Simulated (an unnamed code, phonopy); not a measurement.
# Au (Gold): free energy at 300 K against volume, fitted and tested on a withheld row

The database entry behind the starting cell differs from later determinations by our own check (0.1 to 0.3 % short, probably kX units), so it need not match the best structure at ambient conditions.

System: Au (Gold), 1 Au in the cell, space group Fm-3m. From the study “Au (Gold, Fm-3m): phonons against volume”.

Method: DFT LDA, scalar-relativistic, plane waves, PAW; PAW set soft_1 (unnamed code). Settings shared by all rows: cutoff 420 eV.

Computed values, one withheld:

```
volume (Å³/atom)  free energy at 300 K (meV/atom)
          16.087                            19.54
          16.335                             8.49
          16.584                             2.34
          16.833                             0.60
          17.082                             2.82
          17.413                                ?
```

Q: Fit the rows given and predict the free energy at 300 K at volume = 17.413 Å³/atom.

**Law.** Energy against volume follows the Birch–Murnaghan form, which is a polynomial in the Eulerian strain: second order (which fixes B′ at 4), a parabola in t = (V/16.833)^(−2/3) − 1. In symbols, E = c0 + c1 t + c2 t², with free energy at 300 K in meV/atom.

**Fit.** Least squares on 5 rows gives c0 = 0.53624, c1 = -31.5698 and c2 = 21182.

```
volume (Å³/atom)           t  computed     fit  computed − fit
          16.087    0.030681     19.54  19.507           0.033
          16.335    0.020223      8.49   8.560          -0.070
          16.584   0.0099848      2.34   2.333           0.007
          16.833           0      0.60   0.536           0.064
          17.082  -0.0097416      2.82   2.854          -0.034
```

The slope vanishes at t = 7.45e-4, so the minimum lies at V = 16.833 × (1 + t)^(−3/2) = 16.81 Å³/atom. There B = V d²E/dV² = (4/9)(1 + t)² (d²E/dt²) / V = 180 GPa.

**Prediction.** At volume = 17.413 Å³/atom, t = -0.022331, so the law predicts 11.804 meV/atom. The computed value is 11.24 meV/atom, 0.564 below the prediction. The row lies beyond the fitted rows, so this is an extrapolation. The miss is 12 times the rms residual of the fit, 0.048.

So the prediction fails: the law follows the fitted rows but not this one.

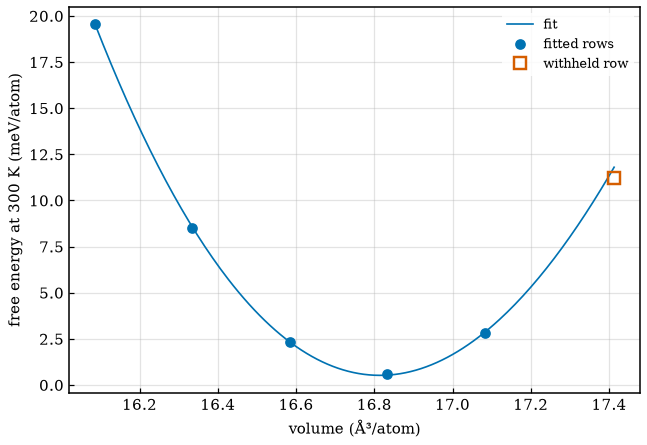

The rows, the fitted law and the withheld row.

Wall times in the study that this comes from, which may hold more runs than are used here (unnamed code, LDA, Au, 1 atom, cutoff 420 eV), all on 8 threads of Arm Neoverse V2, shared host:

| run | k-mesh | q-mesh | runs | wall time |
| --- | --- | --- | --- | --- |
| SCF | 8×8×8 | – | 1 | 0.73 s |
| cell relaxation | 18×18×18 | – | 1 | 1.9 s |
| cell relaxation | 20×20×20 | – | 1 | 1.8 s |
| DFPT phonons | 20×20×20 | 4×4×4 | 6 | 80 to 82 s each |
| SCF | 20×20×20 | – | 5 | 0.54 to 0.69 s each |

[Logs are printed without paths, hosts, clocks, repeated set-up lines and the standing remarks that a program may print on its own settings, such as how far it seeks lower states.]

[Hosts, paths, dates, database ids (printed as entryN), source tags and the programs' standing remarks are cut or masked in the printed files.]

[A step with changed settings may run another functional than the one named; its input shows which.]
